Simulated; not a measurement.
# Run report: TiOs, single-point calculation

- system: TiOs (2 atoms in the cell)
- method: DFT, PBE, all-electron LAPW, no spin polarisation

The structure derives from an entry of the Crystallography Open Database. Some settings of this run were made unusual or wrong on purpose. Figures and captions count atoms from 1; the log counts them from 0 in places.

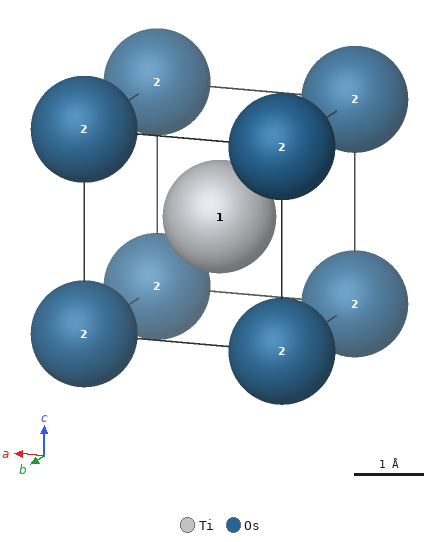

**Figure 1.** The structure (spheres-only view of the cell of the calculation, seen at an oblique angle; atoms are numbered from 1 in the order of the input). An atom can appear more than once, as a periodic image.

Outcome:

| quantity | value |
| --- | --- |
| outcome | converged |
| space group (tolerance 0.01 Å) | Pm-3m (221) |
| electrons in bands (core shells apart) | 52 |
| free energy | −492660.8201 eV |
| Fermi energy | 23.803 eV |
| pressure | 4.96 GPa |
| largest force (length of the vector) | under 0.001 eV/Å |
| hardware | 1 thread of Arm Neoverse V1, 112 GiB of memory available, shared host |
| wall time | 25 s |
| peak memory | 0.39 GiB |

Diagnosis:

The input was spoiled on purpose: a smearing of electronvolts (`scf.occupations`). So wide a smearing fills empty bands and washes out gaps and moments. The run converged all the same; its numbers are those of the faulty input and shouldn't be used.

The input:
```yaml
crystal:
  lattice:
    - [3.08, 0.0, 0.0]
    - [0.0, 3.08, 0.0]
    - [0.0, 0.0, 3.08]
  atoms:
    - { symbol: Ti, position: [0.5, 0.5, 0.5] }
    - { symbol: Os, position: [0.0, 0.0, 0.0] }
kpoints:
  mp_grid: { grid: [10, 10, 10] }
scf:
  occupations: { method: gaussian, width: 1.0 }
  max_iter: 75
hamiltonian:
  xc: pbe
  pseudopotentials: { kind: all_electron, lapw: { basis_error: 0.001 } }
output:
  forces: true
  stress: true
  eigenvalues: true
  populations: true
```

Command:
```bash
dft run input.yaml --threads 1 --pin off --max-ram 2048MiB --backend cpu --events-out ev --progress --plain --runs-dir out
```

Log:
```
Ti: projections on atomic orbitals take those of the free atom 1s2 2s2 2p6 3s2 3p6 3d2 4s2, of charge +0.00 (hamiltonian.pseudopotentials.projection_atoms)
Os: projections on atomic orbitals take those of the free atom 1s2 2s2 2p6 3s2 3p6 3d10 4s2 4p6 4d10 4f14 5s2 5p6 5d6 6s2, of charge +0.00 (hamiltonian.pseudopotentials.projection_atoms)
LAPW: plane waves up to 8.500 Å⁻¹, error target 1.0e-3 eV per atom; small_component_spin mean_spin; Ti in spheres of 1.293 Å, 12 of its electrons in bands, Dirac shells []; Os in spheres of 1.375 Å, 40 of its electrons in bands, Dirac shells [] (how accurate: hamiltonian.pseudopotentials.lapw.basis_error, Limitations)
band count auto-derived: 34 (N_el = 52.0; filled up to band 26; 32 by the electrons, moments and atoms)
Engine: dft, aarch64-unknown-linux-gnu
Pseudopotentials: kind: all_electron
Pseudopotential: Ti, LAPW, valence charge 12, lapw/all_electron/scalar/gaussian/Ti, Koelling and Harmon's equation, gaussian nucleus
Pseudopotential: Os, LAPW, valence charge 40, lapw/all_electron/scalar/gaussian/Os, Koelling and Harmon's equation, gaussian nucleus
Functional definition: PBE
  parameter kappa = 0.804
  parameter beta = 0.06672455060314922
  exchange = pbe_x(kappa = kappa, mu = beta*pi^2/3)
  correlation = pbe_c(beta = beta)
Crystal: 2 atoms, lattice volume = 29.218 Å³
Basis set: ecut = 275.27388211959885 eV, 305 PW (Γ), exchange–correlation at level 2
Bands: 34, of which v1, the nominal top of the filled ones, is band 26 counted from 1 (25 counted from 0)
Symmetry: 48 space group operations
Space group: Pm-3m (ITA 221), of the structure as read, at distance tolerance 3.1e-5 Å
k-points: 56 of 1000
Non-local potential: Ti, projectors of the file, none
Non-local potential: Os, projectors of the file, none
Initial density: superposition of atomic densities (chi_scale 0.1, normalization cell, long waves kept (reshape's long-wave potential 0.00 eV rms))
Initial wavefunctions: plane waves of lowest kinetic energy (no species holds an atomic orbital)
Functional: x = pbe(κ = 0.804, μ = 0.2195149727645171), c = pbe(β = 0.06672455060314922)
iter 1 solved again at ethr=5.89e-4 eV; its pass at ethr=1.00e-1 eV (dr2=3.06e-1 eV) is discarded
SCF iter   1: F=—  HF=-492661.235773 eV  |F-HF|=—  |Δ(HF+E_count)|=         —  Δρ=3.46e-2  dr2=3.07e-1  ethr=5.89e-4  ⟨swp⟩=2.6  Hψ=12022  notcnv=0
preconditioner: auto → Kerker (q_TF=auto, 3.003 Å⁻¹)  [metal: Δε(μ)=0.214 eV  Ē_g=8.551 eV  σ=1.000 eV  W_gap=0.12  n_scr=18 (ndim 8)  ℏωp=23.8 eV  f_vac=0.000  D(μ)=0.76/eV (n_scr^D=6)]
SCF iter   2: F=—  HF=-492660.891821 eV  |F-HF|=—  |Δ(HF+E_count)|=   3.44e-1  Δρ=2.19e-2  dr2=1.86e-1  ethr=5.89e-4  ⟨swp⟩=2.7  Hψ=5679  notcnv=0
SCF iter   3: F=—  HF=-492660.881890 eV  |F-HF|=—  |Δ(HF+E_count)|=   9.93e-3  Δρ=2.30e-2  dr2=2.55e-1  ethr=3.59e-4  ⟨swp⟩=2.1  Hψ=5575  notcnv=0
SCF iter   4: F=—  HF=-492660.831557 eV  |F-HF|=—  |Δ(HF+E_count)|=   5.03e-2  Δρ=1.27e-2  dr2=6.83e-2  ethr=3.59e-4  ⟨swp⟩=2.0  Hψ=5335  notcnv=0
SCF iter   5: F=—  HF=-492660.820330 eV  |F-HF|=—  |Δ(HF+E_count)|=         —  Δρ=4.58e-3  dr2=8.07e-3  ethr=1.31e-4  ⟨swp⟩=2.0  Hψ=5449  notcnv=0
the basis was enlarged: its passes take 491.1 KiB over the memory plan, 1 of 1 planned eigensolver slots
iter 6 solved again at ethr=1.00e-6 eV; its pass at ethr=1.55e-5 eV (dr2=5.20e-4 eV) is discarded
SCF iter   6: F=—  HF=-492660.819980 eV  |F-HF|=—  |Δ(HF+E_count)|=   3.49e-4  Δρ=1.38e-3  dr2=5.20e-4  ethr=1.00e-6  ⟨swp⟩=2.0  Hψ=9568  notcnv=0
SCF iter   7: F=—  HF=-492660.820129 eV  |F-HF|=—  |Δ(HF+E_count)|=   1.49e-4  Δρ=7.28e-4  dr2=2.78e-4  ethr=9.99e-7  ⟨swp⟩=2.0  Hψ=5623  notcnv=0
SCF iter   8: F=—  HF=-492660.820081 eV  |F-HF|=—  |Δ(HF+E_count)|=   4.82e-5  Δρ=1.89e-4  dr2=1.79e-5  ethr=5.35e-7  ⟨swp⟩=2.0  Hψ=5623  notcnv=0
SCF iter   9: F=—  HF=-492660.820078 eV  |F-HF|=—  |Δ(HF+E_count)|=   2.36e-6  Δρ=5.03e-5  dr2=1.36e-6  ethr=3.45e-8  ⟨swp⟩=2.0  Hψ=5623  notcnv=0
SCF iter  10: F=-492660.820078 eV  HF=-492660.820078 eV  |F-HF|=3.32e-9  |Δ(HF+E_count)|=   2.45e-7  Δρ=4.67e-6  dr2=6.92e-9  ethr=2.62e-9  ⟨swp⟩=2.0  Hψ=5623  notcnv=0
SCF 1 converged in 10 iterations: F = -492660.820078 eV  dr2 = 6.92e-9
```

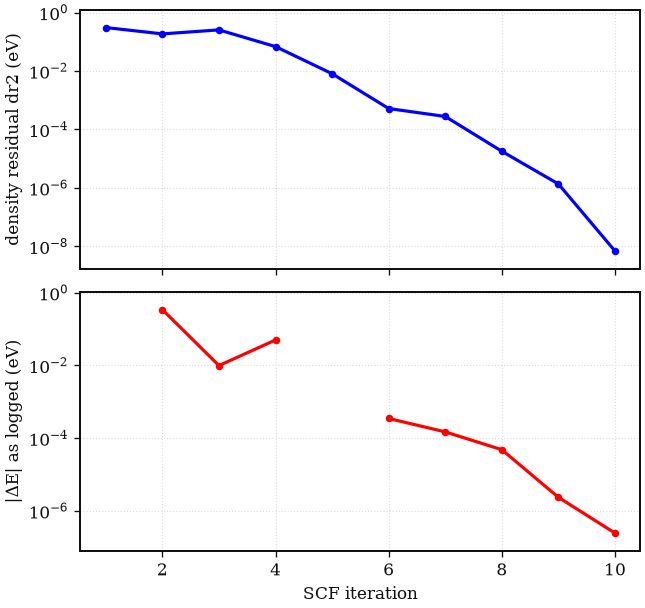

**Figure 2.** Convergence of the self-consistent field: density residual dr2 and size of the energy change against the SCF iteration. The residual falls almost steadily, with no more than small rises.

```
SCF converged after 10 iterations
Free energy (F): -492660.820078 eV
Harris-Foulkes:  -492660.820078 eV  (|F-HF|=3.32e-9)
Internal energy: -492660.308512 eV  (E = F + TS)
E sigma→0 (E₀):  -492660.564295 eV
Entropy (-TS):   -0.511566 eV (-255.783 meV/atom)
Fermi energy:    23.802780 eV
--- Per-component energies (eV) ---
  E_band       = -2875.791393
  E_kinetic    = 552773.434563
  E_xc         = -10408.316468
  E_electrostatic = -1035025.426607  (all electrons and nuclei)
  E_smearing   = -0.511566  (= −TS)
  E_closure    = 0.000000  (closes the sum)
  E_atoms      = -492641.532353  (free atoms, spherical and without spin; not in F)
  Σ components = -492660.820078   (vs F -492660.820078, Δ=0.00e0)
  Basis errors (estimates in eV, not in F): energy 2.1e-4 per atom: plane waves 1.7e-4 (9.0e-5 summed), levels above the bands 8.7e-56, relativity 4.5e-8, radial functions 3.3e-5, core shells 6.5e-7; eigenvalues (radial functions only) 1.5e-6; not estimated: angular momenta, meshes, grids; target (lapw.basis_error) 1.0e-3; muffin-tin radii Ti 1.293 Å, Os 1.375 Å
--- Forces (eV/Å), atoms counted from 1 ---
  atom   1  Ti    -0.00000000     0.00000000     0.00000000
  atom   2  Os    -0.00000000     0.00000000    -0.00000000
  max |Σ_I F_I| component: 1.55e-29 eV/Å
--- Stress (GPa, compression-positive) ---
        4.957874       0.000000       0.000000
        0.000000       4.957874       0.000000
        0.000000       0.000000       4.957874
  P = ⅓ Tr σ = 4.9579 GPa (49.579 kbar)
--- Band table (eV; the first three rows and the last of 56) ---
  k-point 0: bands = ["-243.1845", "-243.1845", "-243.1165", "-243.1165", "-243.1165", "-62.1048", "-33.0283", "-22.7267", "-22.7267", "-22.7267", "-22.6899", "-22.6899", "-22.6899", "-22.6423", "-21.4904", "-21.4904", "-21.4904", "-9.1873", "-9.1873", "-9.1873", "15.2921", "18.5433", "18.5433", "22.4959", "22.4959", "22.4959", "25.7365", "25.7365", "27.5538", "27.5538", "27.5538", "32.7335", "32.7335", "32.7335"]
  k-point 1: bands = ["-243.1845", "-243.1845", "-243.1165", "-243.1165", "-243.1165", "-62.1043", "-33.0268", "-22.7270", "-22.7267", "-22.7267", "-22.6899", "-22.6898", "-22.6898", "-22.6424", "-21.5037", "-21.4887", "-21.4887", "-9.2121", "-9.1876", "-9.1876", "15.5103", "18.6465", "18.7080", "22.4540", "22.4540", "22.5754", "25.5145", "25.8137", "27.0916", "27.0916", "27.4225", "31.9832", "33.4458", "33.4458"]
  k-point 2: bands = ["-243.1845", "-243.1845", "-243.1165", "-243.1165", "-243.1165", "-62.1029", "-33.0227", "-22.7277", "-22.7265", "-22.7265", "-22.6900", "-22.6896", "-22.6896", "-22.6424", "-21.5381", "-21.4842", "-21.4842", "-9.2767", "-9.1883", "-9.1883", "16.1259", "18.9456", "19.1575", "22.3532", "22.3532", "22.8041", "24.9152", "26.0091", "26.1782", "26.1782", "27.0601", "30.3629", "35.0925", "35.0925"]
  k-point 55: bands = ["-243.1845", "-243.1845", "-243.1165", "-243.1165", "-243.1165", "-62.0883", "-32.9644", "-22.7291", "-22.7291", "-22.7291", "-22.6885", "-22.6885", "-22.6885", "-22.6427", "-21.6093", "-21.6093", "-21.6093", "-9.3911", "-9.3911", "-9.3911", "20.1304", "20.1304", "20.1304", "22.2992", "22.2992", "22.2992", "25.1567", "25.1567", "26.9271", "26.9271", "30.5414", "33.5803", "33.5803", "33.5803"]
--- Löwdin populations: 2 sites ---
  site symbol       q [e]
     0     Ti     21.7433
     1     Os     75.9813
  spilling = 0.002809 (of n_electrons = 98.000000)
```
